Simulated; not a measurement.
**CH$_{8}$NOSi: geometry relaxation (part 1 of 2)**

CH$_{8}$NOSi, multiplicity 2, computed with UKS PBE0-D4/def2-TZVP.

The geometry is a transition state displaced along its imaginary mode. The reaction was set up to form H1–O4 and to break H1–Si2 (atoms counted from 1 in the order of the input); sticks are drawn by distance alone. Figures and captions count atoms from 1; the log counts them from 0 in places.

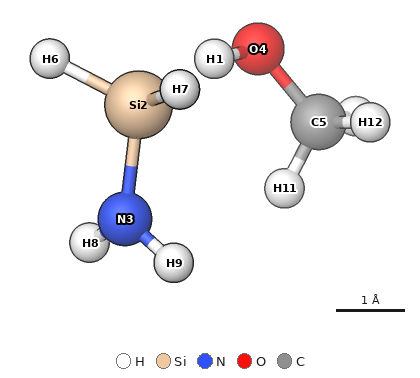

*The structure as given in the input (ball-and-stick view, seen at a tilt; atoms are numbered from 1 in the order of the input).*

Bond lengths as drawn: C–H 1.09 to 1.10 Å, C–O 1.41 Å, H–N 1.00 to 1.01 Å, H–O 1.08 Å, H–Si 1.48 to 1.49 Å and N–Si 1.71 Å.

Input file
```yaml
crystal:
  periodic: [false, false, false]
  atoms:
    - {symbol: H, position_ang: [-0.392242, 0.001105, 1.093464]}
    - {symbol: Si, position_ang: [1.348107, 0.488895, 0.723972]}
    - {symbol: N, position_ang: [1.786843, -0.092565, -0.822592]}
    - {symbol: O, position_ang: [-1.390419, -0.403633, 1.073132]}
    - {symbol: C, position_ang: [-1.963203, -0.300051, -0.206965]}
    - {symbol: H, position_ang: [2.201141, -0.154837, 1.752221]}
    - {symbol: H, position_ang: [1.462599, 1.975833, 0.730154]}
    - {symbol: H, position_ang: [1.909946, -1.074474, -0.986804]}
    - {symbol: H, position_ang: [1.482826, 0.390409, -1.654128]}
    - {symbol: H, position_ang: [-2.917049, -0.853215, -0.253080]}
    - {symbol: H, position_ang: [-1.328156, -0.718139, -1.000221]}
    - {symbol: H, position_ang: [-2.200393, 0.740672, -0.449153]}
basis:
  gaussian: {orbitals: def2-TZVP}
magnetization: {spin_polarized: true, initial_magnetization: 1}
hamiltonian: {xc: pbe0, dispersion: d4}
relax: {f_tol: 0.005, max_steps: 200}
```

Hardware: 8 threads of AMD EPYC, 23 GiB of memory available, shared host.

Run as:
```bash
dft run in.yaml --threads 8 --pin off --events-out ev --progress --plain --max-ram 19148MiB
```

What the program printed
```
Functional definition: PBE0
  name "PBE0"
  cite "Adamo & Barone, J. Chem. Phys. 110, 6158 (1999) doi:10.1063/1.478522"
  cite "Perdew, Burke & Ernzerhof, Phys. Rev. Lett. 77, 3865 (1996) doi:10.1103/PhysRevLett.77.3865"
  parent pbe
  parameter a = 0.25
  parameter kappa = 0.804
  parameter beta = 0.06672455060314922
  exchange = (1 - a)*pbe_x(kappa = kappa, mu = beta*pi^2/3) + a*exact_x
  correlation = pbe_c(beta = beta)
1106 factors; their error is unknown
mean field evaluation 1: about -12564.0062 eV, gradient 5.2e1 eV
mean field evaluation 2: about -12549.1871 eV, gradient 7.6e1 eV
mean field evaluation 4: about -12573.9787 eV, gradient 4.5e0 eV
mean field evaluation 8: about -12574.0534 eV, gradient 1.3e-1 eV
mean field evaluation 16: about -12574.0862 eV, gradient 2.1e-4 eV
mean field -12574.08618793 eV, -462.0891443846 hartree, gradient 5.3e-5 eV, S^2 0.754361; 0 other end points of the search recorded, 0 dependent functions left out
the calculation of the forces begins
reference -12574.08622272 eV, -462.0891456631 hartree; 22, 21 occupied and 156, 157 virtual orbitals, 1106 factors
relax step   1: F+E_penalty+E_count = -12574.24901800 eV  Δ(F+E_penalty+E_count) = +0.000e0 eV  max|allowed force component| = 1.840e0 eV/Å  Δτ_max = 0.0000 Å  (32 SCF iters, accepted)
these checks for a lower state are left out or cut short: starts, cluster_reference, orbital_swaps, neighbouring_geometries, increment
1106 factors; their error is unknown
mean field -12574.26931312 eV, -462.0958741112 hartree, gradient 2.5e-5 eV, S^2 0.753910; 0 other end points of the search recorded, 0 dependent functions left out
[... from here on the field's lines of each further geometry are left out, up to the last ...]
relax step   2: F+E_penalty+E_count = -12574.42860199 eV  Δ(F+E_penalty+E_count) = -1.796e-1 eV  max|allowed force component| = 1.871e0 eV/Å  Δτ_max = 0.1229 Å  (34 SCF iters, accepted)
relax step   3: F+E_penalty+E_count = -12574.22503400 eV  Δ(F+E_penalty+E_count) = +2.036e-1 eV  max|allowed force component| = 6.287e0 eV/Å  Δτ_max = 0.1944 Å  (38 SCF iters, rejected (line search))
relax step   4: F+E_penalty+E_count = -12574.54464015 eV  Δ(F+E_penalty+E_count) = -1.160e-1 eV  max|allowed force component| = 9.167e-1 eV/Å  Δτ_max = 0.0945 Å  (35 SCF iters, accepted)
relax step   5: F+E_penalty+E_count = -12574.58748888 eV  Δ(F+E_penalty+E_count) = -4.285e-2 eV  max|allowed force component| = 5.791e-1 eV/Å  Δτ_max = 0.0972 Å  (35 SCF iters, accepted)
relax step   6: F+E_penalty+E_count = -12574.62016084 eV  Δ(F+E_penalty+E_count) = -3.267e-2 eV  max|allowed force component| = 1.069e-1 eV/Å  Δτ_max = 0.1500 Å  (33 SCF iters, accepted)
relax step   7: F+E_penalty+E_count = -12574.62629180 eV  Δ(F+E_penalty+E_count) = -6.131e-3 eV  max|allowed force component| = 1.015e-1 eV/Å  Δτ_max = 0.0718 Å  (33 SCF iters, accepted)
relax step   8: F+E_penalty+E_count = -12574.62880673 eV  Δ(F+E_penalty+E_count) = -2.515e-3 eV  max|allowed force component| = 1.914e-1 eV/Å  Δτ_max = 0.1112 Å  (34 SCF iters, accepted)
relax step   9: F+E_penalty+E_count = -12574.62762562 eV  Δ(F+E_penalty+E_count) = +1.181e-3 eV  max|allowed force component| = 1.125e-1 eV/Å  Δτ_max = 0.1751 Å  (34 SCF iters, rejected (line search))
relax step  10: F+E_penalty+E_count = -12574.63187198 eV  Δ(F+E_penalty+E_count) = -3.065e-3 eV  max|allowed force component| = 4.762e-2 eV/Å  Δτ_max = 0.0854 Å  (34 SCF iters, accepted)
relax step  11: F+E_penalty+E_count = -12574.63270373 eV  Δ(F+E_penalty+E_count) = -8.317e-4 eV  max|allowed force component| = 4.537e-2 eV/Å  Δτ_max = 0.0457 Å  (33 SCF iters, accepted)
relax step  12: F+E_penalty+E_count = -12574.63346925 eV  Δ(F+E_penalty+E_count) = -7.655e-4 eV  max|allowed force component| = 1.257e-1 eV/Å  Δτ_max = 0.0679 Å  (34 SCF iters, accepted)
relax step  13: F+E_penalty+E_count = -12574.63493637 eV  Δ(F+E_penalty+E_count) = -1.467e-3 eV  max|allowed force component| = 9.820e-2 eV/Å  Δτ_max = 0.0400 Å  (34 SCF iters, accepted)
relax step  14: F+E_penalty+E_count = -12574.63670809 eV  Δ(F+E_penalty+E_count) = -1.772e-3 eV  max|allowed force component| = 1.283e-1 eV/Å  Δτ_max = 0.0850 Å  (33 SCF iters, accepted)
relax step  15: F+E_penalty+E_count = -12574.63810669 eV  Δ(F+E_penalty+E_count) = -1.399e-3 eV  max|allowed force component| = 1.867e-1 eV/Å  Δτ_max = 0.0825 Å  (33 SCF iters, accepted)
relax step  16: F+E_penalty+E_count = -12574.64081801 eV  Δ(F+E_penalty+E_count) = -2.711e-3 eV  max|allowed force component| = 1.134e-1 eV/Å  Δτ_max = 0.0482 Å  (34 SCF iters, accepted)
relax step  17: F+E_penalty+E_count = -12574.64446572 eV  Δ(F+E_penalty+E_count) = -3.648e-3 eV  max|allowed force component| = 8.241e-2 eV/Å  Δτ_max = 0.1160 Å  (34 SCF iters, accepted)
relax step  18: F+E_penalty+E_count = -12574.63637560 eV  Δ(F+E_penalty+E_count) = +8.090e-3 eV  max|allowed force component| = 5.505e-1 eV/Å  Δτ_max = 0.1953 Å  (34 SCF iters, rejected (line search))
relax step  19: F+E_penalty+E_count = -12574.64597440 eV  Δ(F+E_penalty+E_count) = -1.509e-3 eV  max|allowed force component| = 1.389e-1 eV/Å  Δτ_max = 0.0976 Å  (34 SCF iters, accepted)
relax step  20: F+E_penalty+E_count = -12574.65000148 eV  Δ(F+E_penalty+E_count) = -4.027e-3 eV  max|allowed force component| = 1.836e-1 eV/Å  Δτ_max = 0.0969 Å  (34 SCF iters, accepted)
relax step  21: F+E_penalty+E_count = -12574.65222605 eV  Δ(F+E_penalty+E_count) = -2.225e-3 eV  max|allowed force component| = 1.319e-1 eV/Å  Δτ_max = 0.0586 Å  (34 SCF iters, accepted)
relax step  22: F+E_penalty+E_count = -12574.65475481 eV  Δ(F+E_penalty+E_count) = -2.529e-3 eV  max|allowed force component| = 1.301e-1 eV/Å  Δτ_max = 0.0760 Å  (34 SCF iters, accepted)
relax step  23: F+E_penalty+E_count = -12574.65628387 eV  Δ(F+E_penalty+E_count) = -1.529e-3 eV  max|allowed force component| = 1.232e-1 eV/Å  Δτ_max = 0.0983 Å  (34 SCF iters, accepted)
relax step  24: F+E_penalty+E_count = -12574.65870505 eV  Δ(F+E_penalty+E_count) = -2.421e-3 eV  max|allowed force component| = 1.168e-1 eV/Å  Δτ_max = 0.0431 Å  (33 SCF iters, accepted)
relax step  25: F+E_penalty+E_count = -12574.66067457 eV  Δ(F+E_penalty+E_count) = -1.970e-3 eV  max|allowed force component| = 7.366e-2 eV/Å  Δτ_max = 0.0580 Å  (33 SCF iters, accepted)
relax step  26: F+E_penalty+E_count = -12574.65936645 eV  Δ(F+E_penalty+E_count) = +1.308e-3 eV  max|allowed force component| = 2.081e-1 eV/Å  Δτ_max = 0.1365 Å  (33 SCF iters, rejected (line search))
relax step  27: F+E_penalty+E_count = -12574.65574670 eV  Δ(F+E_penalty+E_count) = +4.928e-3 eV  max|allowed force component| = 4.523e-1 eV/Å  Δτ_max = 0.0682 Å  (33 SCF iters, rejected (line search))
relax step  28: F+E_penalty+E_count = -12574.66176786 eV  Δ(F+E_penalty+E_count) = -1.093e-3 eV  max|allowed force component| = 3.831e-2 eV/Å  Δτ_max = 0.0341 Å  (33 SCF iters, accepted)
relax step  29: F+E_penalty+E_count = -12574.66362721 eV  Δ(F+E_penalty+E_count) = -1.859e-3 eV  max|allowed force component| = 9.147e-2 eV/Å  Δτ_max = 0.0993 Å  (34 SCF iters, accepted)
relax step  30: F+E_penalty+E_count = -12574.66452506 eV  Δ(F+E_penalty+E_count) = -8.979e-4 eV  max|allowed force component| = 1.410e-1 eV/Å  Δτ_max = 0.0823 Å  (33 SCF iters, accepted)
relax step  31: F+E_penalty+E_count = -12574.66683365 eV  Δ(F+E_penalty+E_count) = -2.309e-3 eV  max|allowed force component| = 8.976e-2 eV/Å  Δτ_max = 0.0381 Å  (33 SCF iters, accepted)
relax step  32: F+E_penalty+E_count = -12574.67054188 eV  Δ(F+E_penalty+E_count) = -3.708e-3 eV  max|allowed force component| = 1.013e-1 eV/Å  Δτ_max = 0.1126 Å  (34 SCF iters, accepted)
relax step  33: F+E_penalty+E_count = -12574.66338933 eV  Δ(F+E_penalty+E_count) = +7.153e-3 eV  max|allowed force component| = 5.636e-1 eV/Å  Δτ_max = 0.1956 Å  (33 SCF iters, rejected (line search))
relax step  34: F+E_penalty+E_count = -12574.67405127 eV  Δ(F+E_penalty+E_count) = -3.509e-3 eV  max|allowed force component| = 9.100e-2 eV/Å  Δτ_max = 0.0963 Å  (34 SCF iters, accepted)
relax step  35: F+E_penalty+E_count = -12574.67750627 eV  Δ(F+E_penalty+E_count) = -3.455e-3 eV  max|allowed force component| = 1.574e-1 eV/Å  Δτ_max = 0.0975 Å  (33 SCF iters, accepted)
relax step  36: F+E_penalty+E_count = -12574.67847284 eV  Δ(F+E_penalty+E_count) = -9.666e-4 eV  max|allowed force component| = 3.625e-1 eV/Å  Δτ_max = 0.1463 Å  (33 SCF iters, accepted)
relax step  37: F+E_penalty+E_count = -12574.68601752 eV  Δ(F+E_penalty+E_count) = -7.545e-3 eV  max|allowed force component| = 1.715e-1 eV/Å  Δτ_max = 0.0540 Å  (34 SCF iters, accepted)
relax step  38: F+E_penalty+E_count = -12574.69009578 eV  Δ(F+E_penalty+E_count) = -4.078e-3 eV  max|allowed force component| = 7.536e-2 eV/Å  Δτ_max = 0.1446 Å  (33 SCF iters, accepted)
relax step  39: F+E_penalty+E_count = -12574.69388706 eV  Δ(F+E_penalty+E_count) = -3.791e-3 eV  max|allowed force component| = 1.759e-1 eV/Å  Δτ_max = 0.1952 Å  (33 SCF iters, accepted)
relax step  40: F+E_penalty+E_count = -12574.69700627 eV  Δ(F+E_penalty+E_count) = -3.119e-3 eV  max|allowed force component| = 1.480e-1 eV/Å  Δτ_max = 0.0817 Å  (34 SCF iters, accepted)
relax step  41: F+E_penalty+E_count = -12574.69982005 eV  Δ(F+E_penalty+E_count) = -2.814e-3 eV  max|allowed force component| = 1.160e-1 eV/Å  Δτ_max = 0.0884 Å  (34 SCF iters, accepted)
relax step  42: F+E_penalty+E_count = -12574.70181974 eV  Δ(F+E_penalty+E_count) = -2.000e-3 eV  max|allowed force component| = 1.042e-1 eV/Å  Δτ_max = 0.0833 Å  (35 SCF iters, accepted)
relax step  43: F+E_penalty+E_count = -12574.70340260 eV  Δ(F+E_penalty+E_count) = -1.583e-3 eV  max|allowed force component| = 1.020e-1 eV/Å  Δτ_max = 0.1052 Å  (34 SCF iters, accepted)
relax step  44: F+E_penalty+E_count = -12574.70419195 eV  Δ(F+E_penalty+E_count) = -7.894e-4 eV  max|allowed force component| = 8.921e-2 eV/Å  Δτ_max = 0.0687 Å  (35 SCF iters, accepted)
relax step  45: F+E_penalty+E_count = -12574.70487246 eV  Δ(F+E_penalty+E_count) = -6.805e-4 eV  max|allowed force component| = 7.045e-2 eV/Å  Δτ_max = 0.0574 Å  (34 SCF iters, accepted)
relax step  46: F+E_penalty+E_count = -12574.70525709 eV  Δ(F+E_penalty+E_count) = -3.846e-4 eV  max|allowed force component| = 3.980e-2 eV/Å  Δτ_max = 0.0384 Å  (34 SCF iters, accepted)
relax step  47: F+E_penalty+E_count = -12574.70542838 eV  Δ(F+E_penalty+E_count) = -1.713e-4 eV  max|allowed force component| = 1.563e-2 eV/Å  Δτ_max = 0.0247 Å  (33 SCF iters, accepted)
relax step  48: F+E_penalty+E_count = -12574.70548873 eV  Δ(F+E_penalty+E_count) = -6.036e-5 eV  max|allowed force component| = 7.794e-3 eV/Å  Δτ_max = 0.0154 Å  (34 SCF iters, accepted)
relax step  49: F+E_penalty+E_count = -12574.70551848 eV  Δ(F+E_penalty+E_count) = -2.975e-5 eV  max|allowed force component| = 8.647e-3 eV/Å  Δτ_max = 0.0236 Å  (34 SCF iters, accepted)
relax step  50: F+E_penalty+E_count = -12574.70552788 eV  Δ(F+E_penalty+E_count) = -9.399e-6 eV  max|allowed force component| = 4.374e-3 eV/Å  Δτ_max = 0.0064 Å  (35 SCF iters, accepted)
relax step  51: F+E_penalty+E_count = -12574.70553875 eV  Δ(F+E_penalty+E_count) = -1.087e-5 eV  max|allowed force component| = 1.794e-3 eV/Å  Δτ_max = 0.0084 Å  (33 SCF iters, accepted)
relax step  52: F+E_penalty+E_count = -12574.70554680 eV  Δ(F+E_penalty+E_count) = -8.044e-6 eV  max|allowed force component| = 2.332e-3 eV/Å  Δτ_max = 0.0106 Å  (34 SCF iters, accepted)
the calculation of the forces begins
reference -12574.54716827 eV, -462.1060850996 hartree; 22, 21 occupied and 156, 157 virtual orbitals, 1106 factors
relax step  53: F+E_penalty+E_count = -12574.70555066 eV  Δ(F+E_penalty+E_count) = -3.862e-6 eV  max|allowed force component| = 4.838e-3 eV/Å  Δτ_max = 0.0119 Å  (33 SCF iters, accepted)
```

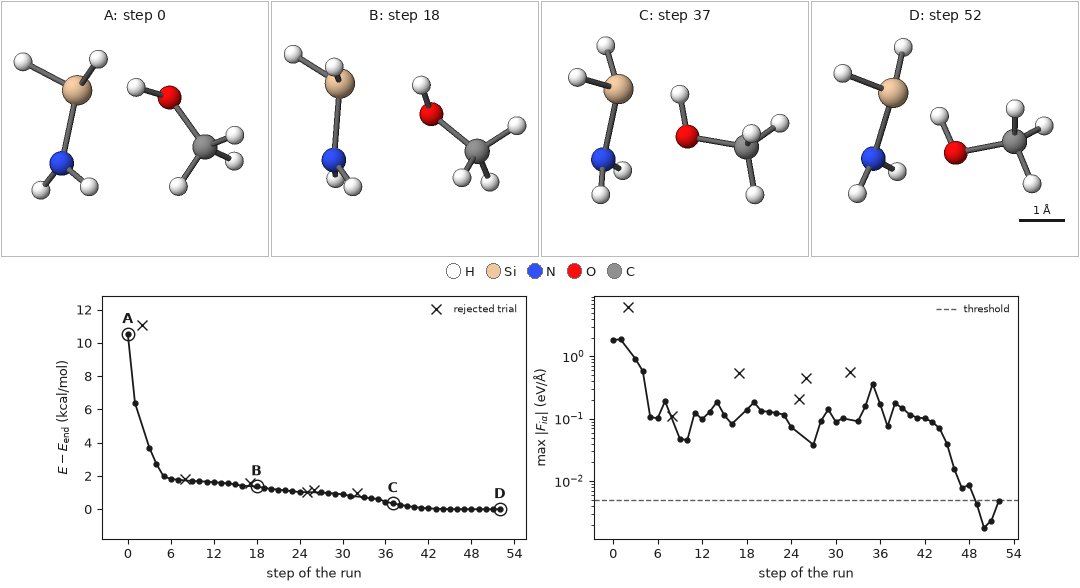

*Frames of the relaxation (ball-and-stick view, seen at a tilt) above the curves, on which the letters mark them (the first geometry is step 0 here and step 1 in the log).*

Time and hardware: the PBE0-D4/def2-TZVP run behind this (12 atoms in its input) took 86 s of wall time on 8 threads of AMD EPYC 7B13. The machine was shared, and the program was a development build.
